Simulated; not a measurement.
**Zn2SeS (model structure): what the settings do to the optical spectrum**

How far do the settings move the optical read-outs of Zn2SeS (model structure)? The cell was made here by substitution or stacking, whether or not such a phase is known.

Program: an electronic-structure code. Level of theory: DFT, PBE, plane-wave PAW, default files, scalar-relativistic, independent-particle optical response without local fields. Results are calculated unless marked as measured.

### 1. Starting point

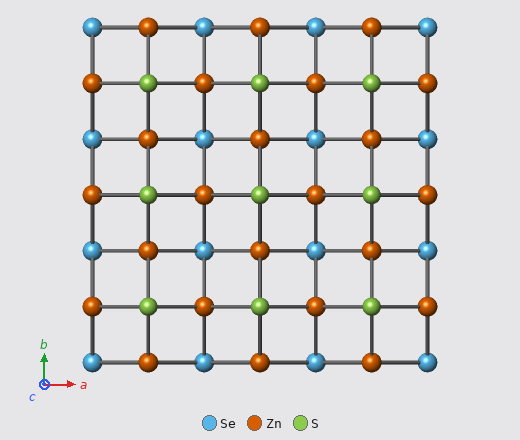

The cell as given, from above (selenium blue, zinc orange, sulfur green). 3×3×1 cells are drawn. Some periodic images of atoms are drawn too.

The cell holds 4 atoms: 1 Se, 2 Zn and 1 S. Its edges and angles: a = 3.993 Å, b = 3.993 Å, c = 29.613 Å, α = 90.0°, β = 90.0°, γ = 90.0°. The Se of the upper face replaced by S in a single layer of ZnSe. Vacuum lies along c. The height across the vacuum is the one that the program set for its solve, not the one typed.

### 2. Relaxation

The structure was built or cut out here, so it is relaxed before any spectrum is computed.

This step: DFT, PBE, plane-wave PAW, default files, scalar-relativistic, relaxation.

The input, input.yaml:

```yaml
crystal:
  lattice:
    - [3.99312767, 0.0, 0.0]
    - [0.0, 3.99312767, 0.0]
    - [0.0, 0.0, 18.9900116]
  atoms:
    - { symbol: Se, position: [0.0, 0.0, 0.42346997] }
    - { symbol: Zn, position: [0.0, 0.5, 0.5] }
    - { symbol: Zn, position: [0.5, 0.0, 0.5] }
    - { symbol: S, position: [0.5, 0.5, 0.57653003] }
  periodic: [true, true, false]
kpoints:
  mp_grid: { grid: [7, 7, 1] }
scf:
  occupations: { method: fermi_dirac, width: 0.05 }
hamiltonian:
  xc: pbe
  pseudopotentials: { kind: paw }
output:
  forces: true
  stress: true
relax:
  f_tol: 0.02
  max_steps: 50
  cell: {}
```

On the command line:

```console
dft run input.yaml --threads 4 --pin off --max-ram 8192MiB --backend cpu --events-out ev --progress --plain --runs-dir out
```

Numbers of over 12 decimals in the logs are rounded to 6 here.

Output:

```text
[...]
F+E_penalty+E_count = -13011.45149256 eV   max|allowed force component| = 1.980e-2 eV/Å   (the final SCF, on the basis selected at the relaxed cell)
  cell:  # Å, volume = 484.6921 Å³
    - [4.045667, 0.0, 0]
    - [0.0, 4.045667, 0.0]
    - [0, 0.0, 29.613225]
  atoms:
    - { symbol: Se, position: [0, 0.0, 0.271199] }
    - { symbol: Zn, position: [0, 0.5, 0.322112] }
    - { symbol: Zn, position: [0.5, 0.0, 0.322112] }
    - { symbol: S, position: [0.5, 0.5, 0.367114] }
[key lines of the parts left out:]
SCF converged after 9 iterations
Free energy (F): -13011.451493 eV
Fermi energy:    -5.012002 eV
P = ½ c Tr σ = 0.0115 N/m
```

Elapsed: 11 s, on 4 threads of Intel Xeon Platinum 8488C (Sapphire Rapids), shared host; peak memory 0.84 GiB.

With the open boundary the program solves in a cell lengthened to 29.6 Å along the normal; volumes below are of that cell.

The steps of the relaxation:

```csv
step,energy less that of the first step (eV),largest force component (eV/Å),volume (Å³)
1,0.0000,0.8055,472.18
2,-0.0691,0.1953,479.30
3,-0.0740,0.0117,483.36
4,-0.0741,0.0194,484.69
5*,-0.0750,0.0198,484.69
```

Relaxation steps marked * repeat the geometry before them on a plane-wave basis chosen anew for their cell, so energy and pressure can jump there.

Forces are held to the 8 operations that the run works with; a distortion that breaks them can't arise in this run.

```csv
cell as run,before,after,change
a (Å),3.993,4.046,+1.3 %
b (Å),3.993,4.046,+1.3 %
```

The atoms that moved most (Å, along periodic axes as changes of fractional coordinates times the final cell, across vacuum about the mean position):

```csv
atom,dx,dy,dz,length
S4,0.000,0.000,-0.077,0.077
Zn2,0.000,0.000,0.044,0.044
Zn3,0.000,0.000,0.044,0.044
Se1,0.000,0.000,-0.011,0.011
```

The relaxation ends with a largest force component of 0.020 eV/Å.

### 3. Spectrum

The spectrum is a sum over vertical transitions between filled and empty bands at the fixed density, so many empty bands are needed.

This step: DFT, PBE, plane-wave PAW, default files, scalar-relativistic, independent-particle optical response without local fields.

The input, input.yaml:

```yaml
crystal:
  lattice:
    - [4.0456670151, 0.0, 0.0]
    - [0.0, 4.0456670151, 0.0]
    - [0.0, 0.0, 29.6132246298]
  atoms:
    - { symbol: Se, position: [0.0, 0.0, 0.2711989188] }
    - { symbol: Zn, position: [0.0, 0.5, 0.3221115148] }
    - { symbol: Zn, position: [0.5, 0.0, 0.3221115148] }
    - { symbol: S, position: [0.5, 0.5, 0.3671139347] }
  periodic: [true, true, false]
kpoints:
  mp_grid: { grid: [7, 7, 1] }
scf:
  occupations: { method: fixed }
hamiltonian:
  xc: pbe
  pseudopotentials: { kind: paw }
output:
  optics:
    e_range: [0, 20]
    de: 0.05
    sigma: 0.15
    nscf_kmesh: { grid: [12, 12, 1] }
    bands: { spectra_wanted_up_to: 20 }
```

Output:

```text
[...]
Crystal: 4 atoms, lattice volume = 484.692 Å³
Basis set: ecut = 420 eV, 9507 PW (Γ)
Bands: 28, of which v1, the nominal top of the filled ones, is band 23 counted from 1 (22 counted from 0)
[...]
k-points: 10 of 49
[...]
SCF 1 converged in 11 iterations: F = -13011.451629 eV  dr2 = 1.76e-12
[...]
SCF converged after 11 iterations
Free energy (F): -13011.451629 eV
[...]
Fermi energy:    -6.260320 eV
[...]
(head of the table of spectra)
# eps_inf(xx yy zz) = 2.090939 2.090939 1.864752
# eps_inf_bands = all
# eps_inf_summed_bands(xx yy zz) = 2.078206 2.078206 1.851906
# eps_inf_completed(xx yy zz) = 2.090939 2.090939 1.864752
# k_sum = mesh_cells
# eps2_relative_error = 0.0011
# eps_inf_relative_error = 0.0045
# f_sum_n_eff(xx yy zz) = 18.582301 18.582301 18.524327 of n_electrons = 46.000000
# f_sum_n_eff_momentum_only(xx yy zz) = 18.353313 18.353313 18.323370
# n_bands = 150
# n_bands_set_by = photon_energy
# valid_up_to_ev = 27.401760
# evaluated_top_ev = 77.250000
# all_electron_strengths = true
# band_completion = completed
# lanczos_steps = 5
# wanted_up_to_ev = 20.000000
# change_inside_cells = 0.0001 (estimated)
```

Wall time 85 s (4 threads); peak memory 2.4 GiB; 5.5 min of CPU time.

Read-outs, printed or worked out from the files:

* static polarisability along x: 2.571 Å
* onset (0.5 % absorbance, or the direct gap if higher): 2.713 eV
* strongest absorbance peak: 6.119 eV
* peak absorbance: 20.81 %
* least direct gap on the mesh: 2.421 eV
* bands summed: 150
* spectra valid up to: 27.40 eV
* program's estimate of the k-sum error in Im epsilon: 0.11 %
* electrons in the f-sum: 18.58

The absorbance of the free sheet, E ∥ x or y has structure finer than the step of the table below, so its rows give means over 1 eV, whole bins alone (the curve runs from 0 to 20 eV). Peaks (eV: height): 4.8: 14.7, 6.1: 20.8, 7.0: 18.8.

Table of absorbance of the free sheet, E ∥ x or y by photon energy; means over each step:

```csv
photon energy (eV),"absorbance of the free sheet, E ∥ x or y (%)"
1,0
2,0.0100
3,1.74
4,7.68
5,10.6
6,15.3
7,16.0
8,9.39
9,6.37
10,4.26
11,3.36
12,3.13
13,3.02
14,2.21
15,2.22
16,2.44
17,1.97
18,2.01
19,1.86
```

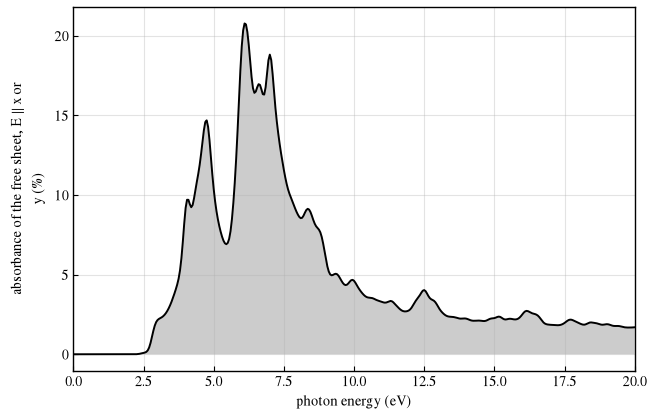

Absorbance of the free sheet, E ∥ x or y against photon energy.

### 4. Settings drawn wide

A run with unusual but legal settings.

input.yaml: that of step 3 with these lines changed.

```diff
@@ -12,3 +12,3 @@
 kpoints:
-  mp_grid: { grid: [7, 7, 1] }
+  mp_grid: { grid: [7, 7, 1], shift: [0.5, 0.5, 0.0] }
 scf:
```

Output:

```text
[...]
Crystal: 4 atoms, lattice volume = 484.692 Å³
Basis set: ecut = 420 eV, 9507 PW (Γ)
Bands: 28, of which v1, the nominal top of the filled ones, is band 23 counted from 1 (22 counted from 0)
[...]
k-points: 10 of 49
[...]
SCF 1 converged in 11 iterations: F = -13011.453379 eV  dr2 = 8.48e-13
[...]
SCF converged after 11 iterations
Free energy (F): -13011.453379 eV
[...]
Fermi energy:    -6.399966 eV
[...]
(head of the table of spectra)
# eps_inf(xx yy zz) = 2.090695 2.090695 1.864619
# eps_inf_bands = all
# eps_inf_summed_bands(xx yy zz) = 2.077914 2.077914 1.851722
# eps_inf_completed(xx yy zz) = 2.090695 2.090695 1.864619
# k_sum = mesh_cells
# eps2_relative_error = 0.0011
# eps_inf_relative_error = 0.0045
# f_sum_n_eff(xx yy zz) = 18.558455 18.558455 18.499094 of n_electrons = 46.000000
# f_sum_n_eff_momentum_only(xx yy zz) = 18.338153 18.338153 18.308393
# n_bands = 149
# n_bands_set_by = photon_energy
# valid_up_to_ev = 27.195573
# evaluated_top_ev = 77.200000
# all_electron_strengths = true
# band_completion = completed
# lanczos_steps = 5
# wanted_up_to_ev = 20.000000
# change_inside_cells = 0.0001 (estimated)
```

It took 85 s on 4 threads; peak memory 2.4 GiB; 5.5 min of CPU time.

Read-outs, printed or worked out from the files:

* static polarisability along x: 2.570 Å
* onset (0.5 % absorbance, or the direct gap if higher): 2.714 eV
* bands summed: 149
* spectra valid up to: 27.20 eV
* electrons in the f-sum: 18.56

The absorbance of the free sheet has structure finer than the step of the table below, so its rows give means over 1 eV, whole bins alone (the curve runs from 0 to 20 eV). Peaks (eV: height): base run 4.8: 14.7, 6.1: 20.8, 7.0: 18.8; settings drawn wide 4.8: 14.7, 6.1: 20.8, 7.0: 18.8.

The runs together. The absorbance of the free sheet by photon energy; means over each step:

```csv
photon energy (eV),base run (%),settings drawn wide (%)
1,0,0
2,0.0100,0.00992
3,1.74,1.74
4,7.68,7.68
5,10.6,10.6
6,15.3,15.3
7,16.0,16.0
8,9.39,9.39
9,6.37,6.37
10,4.26,4.26
11,3.36,3.36
12,3.13,3.13
13,3.02,3.02
14,2.21,2.21
15,2.22,2.22
16,2.44,2.44
17,1.97,1.97
18,2.01,2.01
19,1.86,1.86
```

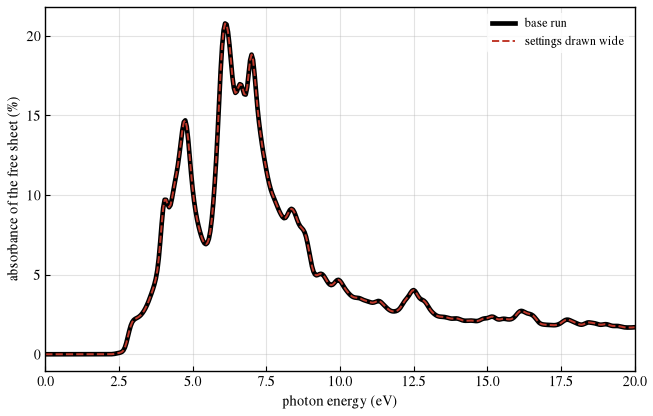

Absorbance of the free sheet against photon energy.

The static polarisability stays at 2.57 Å, the least direct gap stays at 2.42 eV, the onset stays at 2.71 eV and the strongest peak stays at 6.12 eV, at about the same cost.

### 5. Biaxial strain, x +6.0 %, y +6.0 %

How does the response follow a deformation of the cell?

input.yaml: that of step 4 with these lines changed.

```diff
@@ -2,4 +2,4 @@
   lattice:
-    - [4.0456670151, 0.0, 0.0]
-    - [0.0, 4.0456670151, 0.0]
+    - [4.288407036, 0.0, 0.0]
+    - [0.0, 4.288407036, 0.0]
     - [0.0, 0.0, 29.6132246298]
@@ -12,3 +12,3 @@
 kpoints:
-  mp_grid: { grid: [7, 7, 1], shift: [0.5, 0.5, 0.0] }
+  mp_grid: { grid: [6, 6, 1] }
 scf:
```

Output:

```text
[...]
Crystal: 4 atoms, lattice volume = 544.600 Å³
Basis set: ecut = 420 eV, 10619 PW (Γ)
Bands: 28, of which v1, the nominal top of the filled ones, is band 23 counted from 1 (22 counted from 0)
[...]
k-points: 10 of 36
[...]
SCF 1 converged in 11 iterations: F = -13011.205129 eV  dr2 = 1.89e-12
[...]
SCF converged after 11 iterations
Free energy (F): -13011.205129 eV
[...]
Fermi energy:    -6.473438 eV
[...]
(head of the table of spectra)
# eps_inf(xx yy zz) = 2.137788 2.137788 1.857145
# eps_inf_bands = all
# eps_inf_summed_bands(xx yy zz) = 2.126157 2.126157 1.845405
# eps_inf_completed(xx yy zz) = 2.137788 2.137788 1.857145
# k_sum = mesh_cells
# eps2_relative_error = 0.0009
# eps_inf_relative_error = 0.0044
# f_sum_n_eff(xx yy zz) = 18.386795 18.386795 18.348391 of n_electrons = 46.000000
# f_sum_n_eff_momentum_only(xx yy zz) = 18.363059 18.363059 18.295143
# n_bands = 162
# n_bands_set_by = photon_energy
# valid_up_to_ev = 27.439551
# evaluated_top_ev = 76.200000
# all_electron_strengths = true
# band_completion = completed
# lanczos_steps = 5
# wanted_up_to_ev = 20.000000
# change_inside_cells = 0.0001 (estimated)
```

Wall time 1.7 min (4 threads); peak memory 2.8 GiB; 6.6 min of CPU time.

This step gave:

| Quantity | Value |
| --- | --- |
| static polarisability along x | 2.681 Å |
| onset (0.5 % absorbance, or the direct gap if higher) | 2.516 eV |
| strongest absorbance peak | 5.989 eV |
| peak absorbance | 18.33 % |
| least direct gap on the mesh | 1.940 eV |
| bands summed | 162 |
| spectra valid up to | 27.44 eV |
| program's estimate of the k-sum error in Im epsilon | 0.09 % |
| electrons in the f-sum | 18.39 |

The atoms keep their fractional positions in the strained cell; they aren't relaxed.

The absorbance of the free sheet has structure finer than the step of the table below, so its rows give means over 1 eV, whole bins alone (the curve runs from 0 to 20 eV). Peaks (eV: height): base run 4.8: 14.7, 6.1: 20.8, 7.0: 18.8; biaxial strain, x +6.0 %, y +6.0 % 4.0: 16.0, 6.0: 18.3, 6.7: 17.6.

The runs together. The absorbance of the free sheet by photon energy; means over each step:

```csv
photon energy (eV),base run (%),"biaxial strain, x +6.0 %, y +6.0 % (%)"
1,0,0
2,0.0100,0.0947
3,1.74,3.10
4,7.68,12.1
5,10.6,6.35
6,15.3,14.7
7,16.0,12.4
8,9.39,7.92
9,6.37,4.48
10,4.26,2.83
11,3.36,2.57
12,3.13,3.00
13,3.02,2.59
14,2.21,2.20
15,2.22,2.10
16,2.44,2.12
17,1.97,1.86
18,2.01,1.88
19,1.86,1.70
```

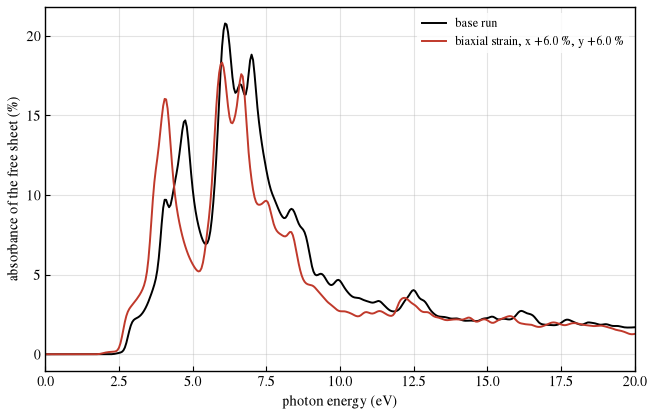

Absorbance of the free sheet against photon energy.

The static polarisability goes from 2.57 to 2.68 Å, the least direct gap goes from 2.42 to 1.94 eV, the onset goes from 2.71 to 2.52 eV and the strongest peak goes from 6.12 to 5.99 eV, at about the same cost.

### 6. The ladder

Times are for 4 threads of Intel Xeon Platinum 8488C (Sapphire Rapids), shared host. The series side by side:

```csv
no.,run,least direct gap on the mesh (eV),static polarisability along x (Å),"onset (0.5 % absorbance, or the direct gap if higher) (eV)",strongest absorbance peak (eV),time,memory (GiB)
1,spectrum,2.421,2.571,2.713,6.119,85 s,2.4
2,settings drawn wide,2.421,2.570,2.714,6.119,85 s,2.4
3,"biaxial strain, x +6.0 %, y +6.0 %",1.940,2.681,2.516,5.989,1.7 min,2.8
```

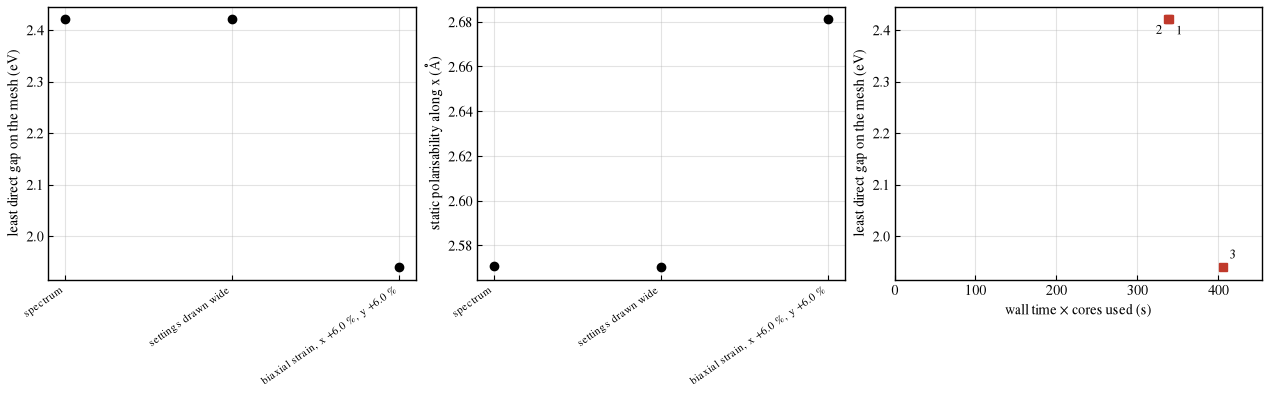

The series as plots; the last panel sets the first result against cost, with the runs numbered as in the table.

### 7. Results

```yaml
static_polarisability_along_x: 2.57 Å
onset_0p5_absorbance_or_the_direct_gap_if_higher: 2.71 eV
strongest_absorbance_peak: 6.12 eV
peak_absorbance: 20.8 %
```

The static polarisability moves most in “biaxial strain, x +6.0 %, y +6.0 %” (+4 %). It changes by under 1 % in “settings drawn wide”. In the base run the highest peak of the absorbance is 20.8 % of normally incident light, at 6.12 eV (E ∥ x, up to 20 eV). Across the runs of step 6 the least direct gap on the mesh runs from 1.94 eV (biaxial strain, x +6.0 %, y +6.0 %) to 2.42 eV (settings drawn wide). Excitons and phonon-assisted transitions are missing, and so are local fields; PBE gaps are as a rule too small, which pulls the onset down and the polarisability up. In the base run ε includes the program's bounded estimate of what the bands above those summed add. In the base run the cell is 29.6 Å high, and the in-plane polarisability is (ε − 1) times that height over 4π; a run in another cell uses its own height.

[Logs are printed without paths, hosts, clocks, repeated set-up lines and the standing remarks that a program may print on its own settings, such as how far it seeks lower states.]

[Hosts, paths, dates, database ids (printed as entryN), source tags and the programs' standing remarks are cut or masked in the printed files.]
